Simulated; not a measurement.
# BP: thermal expansion from first principles

BP in the cubic space group F4̄3m, with a = 4.547 Å. Computed with PBE phonons from Quantum ESPRESSO in the quasi-harmonic approximation.

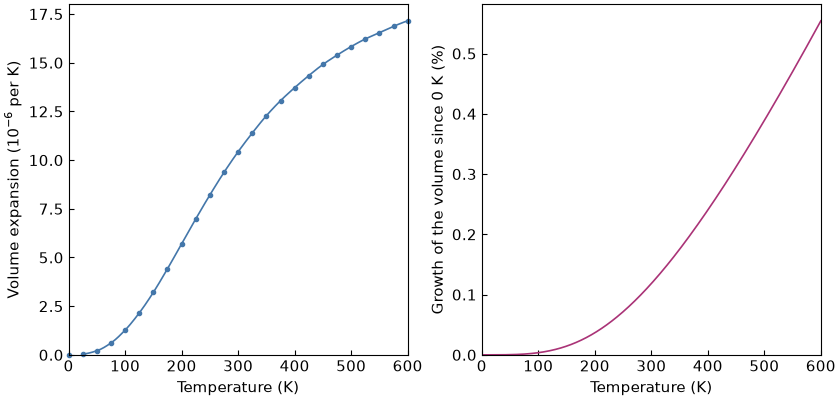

At 300 K the volume grows by 10.4 × 10⁻⁶ per kelvin, which is 3.5 × 10⁻⁶ for a length. From 0 to 600 K the volume grows by 0.55 % in all. The quasi-harmonic approximation behind this lets the phonons depend on the volume and on nothing else, which fails near melting.

Wall times in the study that this comes from, which may hold more runs than are used here (PBE, BP, cutoff 40 Ry), on shared hosts:

| program | run | atoms | k-mesh | supercell | hardware | runs | wall time |
| --- | --- | --- | --- | --- | --- | --- | --- |
| Quantum ESPRESSO's pw.x | SCF | 2 | 6×6×6 | – | 8 MPI ranks of Arm Neoverse V1 | 1 | 1.2 s |
| Quantum ESPRESSO's pw.x | cell relaxation | 2 | 10×10×10 | – | 8 MPI ranks of Arm Neoverse V1 | 1 | 4.1 s |
| Quantum ESPRESSO's pw.x | SCF | 2 | 12×12×12 | – | 8 MPI ranks of Arm Neoverse V1 | 6 | 1.9 to 2.1 s each |
| Quantum ESPRESSO's ph.x | phonons by linear response | 2 | 12×12×12 | – | 8 MPI ranks of Arm Neoverse V1 | 6 | 16 to 18 s each |
| Quantum ESPRESSO's pw.x | SCF | 54 in the unit cell | 3×3×3 | 3×3×3 | 4 MPI ranks of Arm Neoverse V1 | 7 | 11 to 14 min each |

Each time is that of one step. Some steps read the files of earlier runs, which need not all be listed here.

[This study's Quantum ESPRESSO runs used version 7.5.]
